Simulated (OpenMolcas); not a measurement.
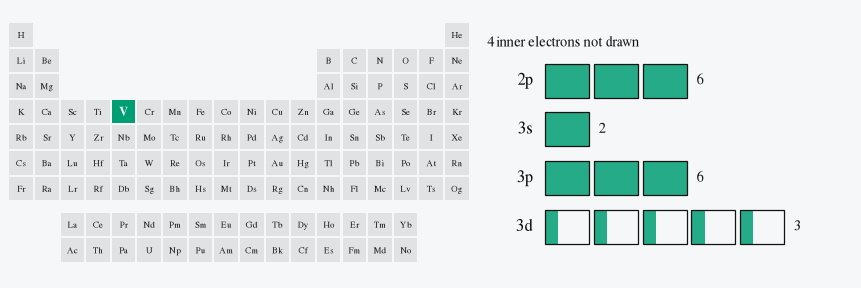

**Figure 1.** Left, the place of vanadium in the periodic table; right, the outer shells of the leading configuration of the lowest level: a box for each of the 2l + 1 orbitals, shaded by the share of the shell that is filled, with the electron count at the right.

**Run report: V²⁺, multiconfigurational calculation (part 1 of 2)**

- system: V²⁺, among 4 point charges of −1 e at 2.13 Å, tetrahedron (Td), whose field is part of the energies.
- method: state-averaged CASSCF, active space 3 electrons in the shell 3d, basis ANO-RCC-VDZP, DKH2 scalar Hamiltonian, spin-orbit coupling by RASSI with atomic mean-field integrals (OpenMolcas)

**Input**
```
&GATEWAY
Coord
1

V 0.0 0.0 0.0
Basis=ANO-RCC-VDZP
Group=NoSym
NoMove
AngMom=0.0 0.0 0.0
AMFI
XField
4 Angstrom 0
1.229756 1.229756 1.229756 -1.000000
1.229756 -1.229756 -1.229756 -1.000000
-1.229756 1.229756 -1.229756 -1.000000
-1.229756 -1.229756 1.229756 -1.000000
&SEWARD
&RASSCF
FileOrb=start.orb
Symmetry=1
Spin=4
nActEl=3 0 0
Inactive=9
Ras2=5
CIRoot=10 10 1
SDav=10
CIMx=300
Iter=120 100
PrWF=0.3
OrbListing=Nothing
MaxOrb=0
>>> COPY $Project.JobIph JOB001
&RASSCF
FileOrb=start.orb
Symmetry=1
Spin=2
nActEl=3 0 0
Inactive=9
Ras2=5
CIRoot=40 40 1
SDav=40
CIMx=300
Iter=120 100
PrWF=0.3
OrbListing=Nothing
MaxOrb=0
>>> COPY $Project.JobIph JOB002
&RASSI
NrOfJobIphs=2 10 40
1 2 3 4 5 6 7 8 9 10
1 2 3 4 5 6 7 8 9 10 11 12 13 14 15 16 17 18 19 20 21 22 23 24 25 26 27
28 29 30 31 32 33 34 35 36 37 38 39 40
IphNames
JOB001
JOB002
EJob
SpinOrbit
DIPRint=1.0
SOCoupling=1000.0
Subsets=2
Property=9
'ANGMOM' 1 'ANGMOM' 2 'ANGMOM' 3 'MLTPL  1' 1 'MLTPL  1' 2 'MLTPL  1' 3
'AMFI' 1 'AMFI' 2 'AMFI' 3
SOProperty=3
'ANGMOM' 1 'ANGMOM' 2 'ANGMOM' 3
```

The file start.orb holds starting orbitals from an earlier step. A driver script formed the levels outside the program, from RASSI's spin-orbit matrix and the active-space energies, averaged over the components of each term or state.

Run as:
```bash
OMP_NUM_THREADS=1 MOLCAS_MEM=1689 MOLCAS_PROJECT=a pymolcas a.inp > a.log  # once for each step of the input, in one work folder
```

**The program's output (extracts)**
```
--- SEWARD ---
Basis set label: V.ANO-RCC...5S4P2D1F.

      Electronic valence basis set:
      ------------------
      Associated Effective Charge  23.000000 au
      Associated Actual Charge     23.000000 au
      Nuclear Model: Point charge

      Shell  nPrim  nBasis  Cartesian Spherical Contaminant
         s      21       5        X
         p      15       4        X
         d      10       2                 X
         f       6       1                 X
                  Relativistic Douglas-Kroll-Hess integrals:
                    - DKH order of Hamiltonian: 2
                    - DKH order of Properties : 0
                  Atomic mean-field integrals
--- RASSCF ---
Wave function specifications:
      -----------------------------

      Number of closed shell electrons          18
      Number of electrons in active shells       3
      Max number of holes in RAS1 space          0
      Max nr of electrons in RAS3 space          0
      Number of inactive orbitals                9
      Number of active orbitals                  5
      Number of secondary orbitals              20
      Spin quantum number                      1.5
      State symmetry                             1
Orbital specifications:
      -----------------------

      Symmetry species                           1
                                                 a
      Frozen orbitals                            0
      Inactive orbitals                          9
      Active orbitals                            5
      RAS1 orbitals                              0
      RAS2 orbitals                              5
      RAS3 orbitals                              0
      Secondary orbitals                        20
      Deleted orbitals                           0
      Number of basis functions                 34
      Number of CSFs                            10
      Number of root(s) required                10
      Iter CI   SX   CI       RASSCF       Energy    max ROT     max BLB   max BLB  Level Ln srch  Step   QN
          iter iter root      energy       change     param      element    value   shift minimum  type update
 Nr of preliminary CI iterations:   1
        1   1    6    0  -949.33947845    0.00E+00  -1.10E-01*   8  21 1 -1.22E-01*  0.38   0.00    SX    NO
        2   1    7    0  -949.38374162   -4.43E-02*  1.81E-02    7  20 1  8.48E-02*  0.50   0.00    SX    NO
        3   1    6    0  -949.38723367   -3.49E-03* -7.84E-03    5  22 1  7.21E-03*  0.48   0.00    SX    NO
        4   1    6    0  -949.38752799   -2.94E-04*  2.99E-03    7  20 1  5.60E-03*  0.49   0.00    SX    NO
        5   1    5    0  -949.38756204   -3.40E-05*  1.96E-03   11  17 1  5.06E-04*  0.48   1.31    QN   YES
        6   1    5    0  -949.38756799   -5.95E-06* -2.14E-04    7  20 1 -2.57E-04*  0.48   1.05    QN   YES
        7   1    5    0  -949.38756810   -1.13E-07* -1.06E-04    9  22 1 -9.29E-05   0.48   1.50    LS   YES
        8   1    4    0  -949.38756811   -1.40E-08* -4.22E-05   11  24 1 -2.61E-05   0.48   1.00    QN   YES
        9   1    4    0  -949.38756812   -5.87E-09  -7.06E-06    7  17 1  7.94E-06   0.48   1.17    QN   YES
      Convergence after  9 iterations
       10   1    4    0  -949.38756812   -1.74E-10  -7.06E-06    7  17 1  1.33E-06   0.48   1.17    QN   YES
      Natural orbitals and occupation numbers for root  1
      sym 1:   0.079253   0.079253   0.920747   1.000000   0.920747
      Natural orbitals and occupation numbers for root  2
      sym 1:   0.035089   0.964911   0.964911   0.035089   1.000000
      Natural orbitals and occupation numbers for root  3
      sym 1:   0.943397   0.056603   1.000000   0.943397   0.056603
::    RASSCF root number  1 Total energy:   -949.41089359
::    RASSCF root number  2 Total energy:   -949.41089359
::    RASSCF root number  3 Total energy:   -949.41089359
::    RASSCF root number  4 Total energy:   -949.40607931
::    RASSCF root number  5 Total energy:   -949.40607931
::    RASSCF root number  6 Total energy:   -949.40607931
::    RASSCF root number  7 Total energy:   -949.40017060
::    RASSCF root number  8 Total energy:   -949.34153063
::    RASSCF root number  9 Total energy:   -949.34153063
::    RASSCF root number 10 Total energy:   -949.34153063
--- RASSCF ---
Wave function specifications:
      -----------------------------

      Number of closed shell electrons          18
      Number of electrons in active shells       3
      Max number of holes in RAS1 space          0
      Max nr of electrons in RAS3 space          0
      Number of inactive orbitals                9
      Number of active orbitals                  5
      Number of secondary orbitals              20
      Spin quantum number                      0.5
      State symmetry                             1
Orbital specifications:
      -----------------------

      Symmetry species                           1
                                                 a
      Frozen orbitals                            0
      Inactive orbitals                          9
      Active orbitals                            5
      RAS1 orbitals                              0
      RAS2 orbitals                              5
      RAS3 orbitals                              0
      Secondary orbitals                        20
      Deleted orbitals                           0
      Number of basis functions                 34
      Number of CSFs                            40
      Number of root(s) required                40
      Iter CI   SX   CI       RASSCF       Energy    max ROT     max BLB   max BLB  Level Ln srch  Step   QN
          iter iter root      energy       change     param      element    value   shift minimum  type update
 Nr of preliminary CI iterations:   1
        1   1    5    0  -949.29243866    0.00E+00   1.67E-02   10  23 1 -1.13E-02*  0.48   0.00    SX    NO
        2   1    6    0  -949.29354678   -1.11E-03*  2.02E-03    9  21 1 -1.11E-02*  0.47   0.00    SX    NO
        3   1    5    0  -949.29366344   -1.17E-04*  1.52E-03    9  21 1 -1.13E-03*  0.47   0.00    SX    NO
        4   1    5    0  -949.29367837   -1.49E-05*  6.26E-04    9  21 1 -1.07E-03*  0.47   0.00    SX    NO
        5   1    5    0  -949.29368062   -2.26E-06*  3.76E-04    9  21 1 -2.16E-04*  0.47   1.60    LS   YES
        6   1    5    0  -949.29368100   -3.71E-07* -2.17E-04    9  21 1  2.94E-04*  0.47   1.00    QN   YES
        7   1    4    0  -949.29368112   -1.22E-07*  5.53E-05   12  25 1  3.13E-05   0.47   0.97    QN   YES
        8   1    4    0  -949.29368113   -1.11E-08*  3.66E-05   12  25 1  1.10E-05   0.47   1.58    QN   YES
        9   1    2    0  -949.29368113   -1.78E-09  -3.05E-07    9  18 1 -8.95E-07   0.47   1.00    QN   YES
      Convergence after  9 iterations
       10   1    2    0  -949.29368113   -1.82E-12  -3.05E-07    9  18 1 -2.19E-07   0.47   1.00    QN   YES
      Natural orbitals and occupation numbers for root  1
      sym 1:   0.240672   0.321388   1.325418   0.782837   0.329685
      Natural orbitals and occupation numbers for root  2
      sym 1:   0.353825   1.325418   0.273109   0.782837   0.264812
      Natural orbitals and occupation numbers for root  3
      sym 1:   0.572685   0.901383   0.457367   0.610013   0.458552
::    RASSCF root number  1 Total energy:   -949.34378548
::    RASSCF root number  2 Total energy:   -949.34378548
::    RASSCF root number  3 Total energy:   -949.34274017
::    RASSCF root number  4 Total energy:   -949.34274017
::    RASSCF root number  5 Total energy:   -949.34274017
::    RASSCF root number  6 Total energy:   -949.34148953
::    RASSCF root number  7 Total energy:   -949.34148953
::    RASSCF root number  8 Total energy:   -949.34148953
::    RASSCF root number  9 Total energy:   -949.33993269
::    RASSCF root number 10 Total energy:   -949.32236101
::    RASSCF root number 11 Total energy:   -949.32236101
::    RASSCF root number 12 Total energy:   -949.32236101
::    RASSCF root number 13 Total energy:   -949.32052255
::    RASSCF root number 14 Total energy:   -949.32052255
::    RASSCF root number 15 Total energy:   -949.32052255
::    RASSCF root number 16 Total energy:   -949.32003528
::    RASSCF root number 17 Total energy:   -949.32003528
::    RASSCF root number 18 Total energy:   -949.32003528
::    RASSCF root number 19 Total energy:   -949.31924275
::    RASSCF root number 20 Total energy:   -949.31924275
::    RASSCF root number 21 Total energy:   -949.31544810
::    RASSCF root number 22 Total energy:   -949.31544810
::    RASSCF root number 23 Total energy:   -949.31544810
::    RASSCF root number 24 Total energy:   -949.31165593
::    RASSCF root number 25 Total energy:   -949.31165593
::    RASSCF root number 26 Total energy:   -949.31030012
::    RASSCF root number 27 Total energy:   -949.31030012
::    RASSCF root number 28 Total energy:   -949.31030012
::    RASSCF root number 29 Total energy:   -949.25616650
::    RASSCF root number 30 Total energy:   -949.25616650
```

(Continued in part 2.) Outcome of the run: converged.

Cost: the OpenMolcas run behind this needed 7.7 s of wall time on one thread (processor not recorded).
